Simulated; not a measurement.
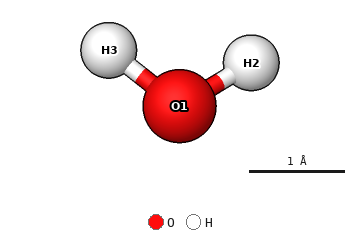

Figure 1. The starting structure (ball-and-stick view, seen at an oblique angle; atoms are numbered from 1 in the order of the input).

Run report: H$_{2}$O, geometry relaxation

The run: geometry relaxation of H$_{2}$O. Method and program: RKS PBE0-D4/def2-TZVP.

Figures and captions count atoms from 1; the log counts them from 0 in places.

## What the program printed
```
Functional definition: PBE0
  name "PBE0"
  cite "Adamo & Barone, J. Chem. Phys. 110, 6158 (1999) doi:10.1063/1.478522"
  cite "Perdew, Burke & Ernzerhof, Phys. Rev. Lett. 77, 3865 (1996) doi:10.1103/PhysRevLett.77.3865"
  parent pbe
  parameter a = 0.25
  parameter kappa = 0.804
  parameter beta = 0.06672455060314922
  exchange = (1 - a)*pbe_x(kappa = kappa, mu = beta*pi^2/3) + a*exact_x
  correlation = pbe_c(beta = beta)
239 factors; their error is unknown
mean field evaluation 1: about -2074.4260 eV, gradient 5.0e1 eV
mean field evaluation 2: about -2069.5944 eV, gradient 7.3e1 eV
mean field evaluation 4: about -2078.3286 eV, gradient 1.7e-1 eV
mean field evaluation 8: about -2078.3322 eV, gradient 2.6e-1 eV
mean field -2078.33222597 eV, -76.3773005604 hartree, gradient 1.7e-5 eV, S^2 0.000000; 0 other end points of the search recorded, 0 dependent functions left out
the calculation of the forces begins
reference -2078.33224004 eV, -76.3773010774 hartree; 5, 5 occupied and 38, 38 virtual orbitals, 239 factors
relax step   1: F+E_penalty+E_count = -2078.33649002 eV  Δ(F+E_penalty+E_count) = +0.000e0 eV  max|allowed force component| = 2.846e-1 eV/Å  Δτ_max = 0.0000 Å  (23 SCF iters, accepted)
these checks for a lower state are left out or cut short: starts, cluster_reference, orbital_swaps, neighbouring_geometries, increment
239 factors; their error is unknown
mean field evaluation 16: about -2078.3293 eV, gradient 3.9e-1 eV
mean field -2078.33303125 eV, -76.3773301537 hartree, gradient 1.2e-5 eV, S^2 0.000000; 0 other end points of the search recorded, 0 dependent functions left out
the calculation of the forces begins
reference -2078.33304527 eV, -76.3773306690 hartree; 5, 5 occupied and 38, 38 virtual orbitals, 239 factors
relax step   2: F+E_penalty+E_count = -2078.33728937 eV  Δ(F+E_penalty+E_count) = -7.994e-4 eV  max|allowed force component| = 6.492e-2 eV/Å  Δτ_max = 0.0028 Å  (27 SCF iters, accepted)
these checks for a lower state are left out or cut short: starts, cluster_reference, orbital_swaps, neighbouring_geometries, increment
239 factors; their error is unknown
mean field -2078.33307467 eV, -76.3773317494 hartree, gradient 1.2e-5 eV, S^2 0.000000; 0 other end points of the search recorded, 0 dependent functions left out
the calculation of the forces begins
reference -2078.33308867 eV, -76.3773322639 hartree; 5, 5 occupied and 38, 38 virtual orbitals, 239 factors
relax step   3: F+E_penalty+E_count = -2078.33732997 eV  Δ(F+E_penalty+E_count) = -4.060e-5 eV  max|allowed force component| = 7.902e-3 eV/Å  Δτ_max = 0.0010 Å  (28 SCF iters, accepted)
these checks for a lower state are left out or cut short: starts, cluster_reference, orbital_swaps, neighbouring_geometries, increment
239 factors; their error is unknown
mean field evaluation 32: about -2078.3295 eV, gradient 2.5e-1 eV
mean field -2078.33307676 eV, -76.3773318262 hartree, gradient 1.2e-5 eV, S^2 0.000000; 0 other end points of the search recorded, 0 dependent functions left out
the calculation of the forces begins
reference -2078.33309077 eV, -76.3773323409 hartree; 5, 5 occupied and 38, 38 virtual orbitals, 239 factors
relax step   4: F+E_penalty+E_count = -2078.33733261 eV  Δ(F+E_penalty+E_count) = -2.642e-6 eV  max|allowed force component| = 3.931e-4 eV/Å  Δτ_max = 0.0004 Å  (26 SCF iters, accepted)
```

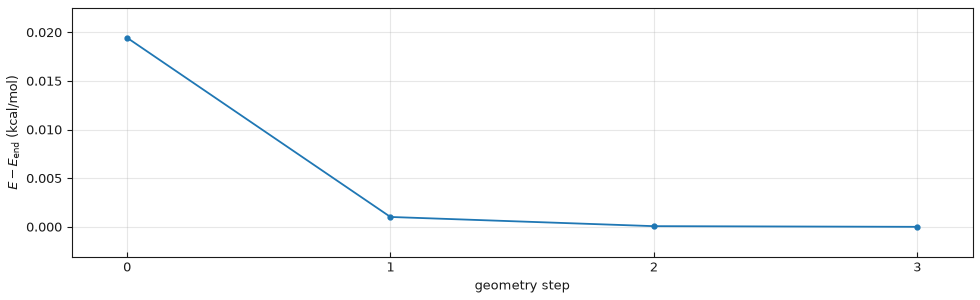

Figure 2. Progress of the relaxation, step by step (the first geometry is step 0 here and step 1 in the log). After 3 geometry steps the energy has fallen by 0.02 kcal/mol. The largest force component goes from 0.28 to 0.00039 eV/Å. The atoms keep their places after the best rigid fit (all moves are under 0.005 Å). Among the contacts that change: O1–H2 0.965 → 0.960 Å. (Atoms are counted from 1 in the order of the input.)

```
239 factors; their error is unknown
mean field -2078.33307676 eV, -76.3773318262 hartree, gradient 1.2e-5 eV, S^2 0.000000; 1 other end points of the search recorded, 0 dependent functions left out
the calculation of the forces begins
reference -2078.33309077 eV, -76.3773323409 hartree; 5, 5 occupied and 38, 38 virtual orbitals, 239 factors
Total energy: -2078.33734662 eV, -76.3774887405 hartree
Atom 0 at    -1.021493    -2.170683    -0.282783 Å, force     0.000041     0.000208    -0.000350 eV/Å
Atom 1 at    -0.803687    -1.267657    -0.523406 Å, force     0.000056     0.000185     0.000326 eV/Å
Atom 2 at    -1.159539    -2.624425    -1.116960 Å, force    -0.000097    -0.000393     0.000024 eV/Å
Dipole moment:     0.029409     0.165660    -0.396302 e Å
```

## Trajectory as extended XYZ (Å, eV, eV/Å), 4 frames, from step=1 to step=4
```
3
Properties=species:S:1:pos:R:3:forces:R:3 step=1 energy=-2078.33649
O    -1.0221   -2.1730   -0.2825    0.0696   0.2846  -0.0449
H    -0.8029   -1.2644   -0.5235   -0.0676  -0.2792   0.0677
H    -1.1598   -2.6253   -1.1171   -0.0020  -0.0054  -0.0228
3
Properties=species:S:1:pos:R:3:forces:R:3 step=2 energy=-2078.33729
O    -1.0216   -2.1713   -0.2825    0.0156   0.0649  -0.0182
H    -0.8036   -1.2671   -0.5237   -0.0145  -0.0607   0.0195
H    -1.1595   -2.6243   -1.1170   -0.0011  -0.0042  -0.0012
3
Properties=species:S:1:pos:R:3:forces:R:3 step=3 energy=-2078.33733
O    -1.0215   -2.1706   -0.2831   -0.0006  -0.0034   0.0079
H    -0.8036   -1.2674   -0.5231   -0.0002  -0.0004  -0.0049
H    -1.1596   -2.6248   -1.1169    0.0008   0.0038  -0.0030
3
Properties=species:S:1:pos:R:3:forces:R:3 step=4 energy=-2078.33733
O    -1.0215   -2.1707   -0.2828    0.0000   0.0002  -0.0003
H    -0.8037   -1.2677   -0.5234    0.0001   0.0002   0.0003
H    -1.1595   -2.6244   -1.1170   -0.0001  -0.0004   0.0000
```

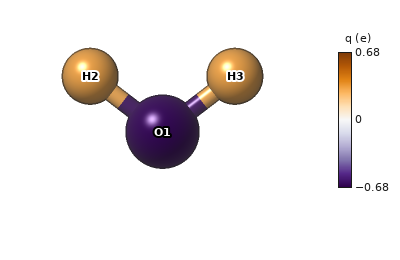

Figure 3. Mulliken charges, as the colour of each atom (ball-and-stick view, seen on its broad side; atoms are numbered from 1 in the order of the input; Mulliken charges depend strongly on the basis). By element: O −0.65 and H +0.32 e.

This output came from the following input.

## Input
```yaml
crystal:
  periodic: [false, false, false]
  atoms:
    - {symbol: O, position_ang: [-1.022068, -2.173024, -0.282498]}
    - {symbol: H, position_ang: [-0.802885, -1.264426, -0.523528]}
    - {symbol: H, position_ang: [-1.159766, -2.625315, -1.117123]}
basis:
  gaussian: {orbitals: def2-TZVP}
hamiltonian: {xc: pbe0, dispersion: d4}
relax: {f_tol: 0.005, max_steps: 200}
```

Launch command:
```bash
dft run in.yaml --threads 4 --pin off --events-out ev --progress --plain --max-ram 9574MiB
```

## Summary

- outcome: converged
- total energy: −2078.3373 eV
- mean-field energy: −2078.3331 eV
- dispersion energy: −0.0043 eV
- SCF solution under orbital rotations: stable
- largest force (length of the vector) at the end: under 0.001 eV/Å
- dipole moment: 2.07 D
- hardware: 4 threads of Arm Neoverse V1, 23 GiB of memory available, shared host
- wall time: 0.65 s (CPU time 1.8 s)
- peak memory: 0.51 GiB
